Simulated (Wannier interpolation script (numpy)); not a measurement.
# Spin Hall conductivity of TaRu by two programs

TaRu, cubic, space group Pm3̄m (No. 221), with a = 3.187 Å. The same cell went through two programs with PBE and spin–orbit coupling: the unnamed code with norm-conserving potentials and a cutoff of 910 eV, Quantum ESPRESSO with norm-conserving potentials and 966 eV. Both sets of Wannier functions (4 × 4 × 4 k-points) were summed by one script, so the plot compares the states and their Wannier functions, not the sum. σ^z_xy is the flow along x of spin along z, driven by a field along y. Values are in (ħ/e) S/cm and double in the other common unit, ħ/2e.

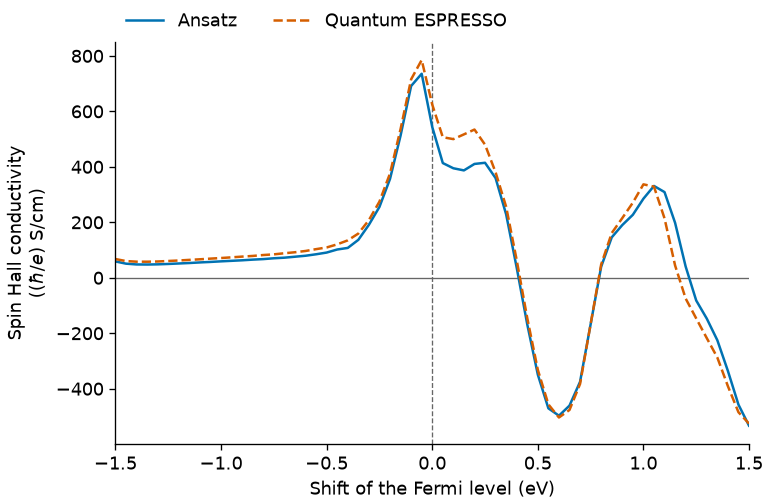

At the Fermi level the spin Hall conductivity σ^z_xy is 543 with the unnamed code and 624 (ħ/e) S/cm with Quantum ESPRESSO. Over the range shown the curves lie at most 154 (ħ/e) S/cm apart, at +1.15 eV, or 20 % of the largest value. Impurity scattering (skew scattering, side jump) isn't included. Whether TaRu has this structure at room temperature isn't tested here.

Unless a measurement is named, the values are calculated.

Wall times in the study that this comes from, which may hold more runs than are used here (PBE, spin-orbit, TaRu, 2 atoms), on shared hosts:

| program | run | k-mesh | cutoff | hardware | wall time |
| --- | --- | --- | --- | --- | --- |
| Wannier interpolation script | sums over meshes up to 80×80×80 | 4×4×4 | 910 eV | 2 threads of Intel Xeon 6975P-C (Granite Rapids) | 47 s |
| Quantum ESPRESSO's pw.x | SCF | 7×7×7 | 966 eV | 2 MPI ranks of Intel Xeon 6975P-C (Granite Rapids) | 10 min |
| Quantum ESPRESSO's pw.x | states at fixed density | 4×4×4 | 966 eV | 2 MPI ranks of Intel Xeon 6975P-C (Granite Rapids) | 2.2 min |
| Wannier interpolation script | sums over meshes up to 80×80×80 | 4×4×4 | 966 eV | 2 threads of Intel Xeon 6975P-C (Granite Rapids) | 59 s |

Each time is that of one step. Some steps read the files of earlier runs, which need not all be listed here.
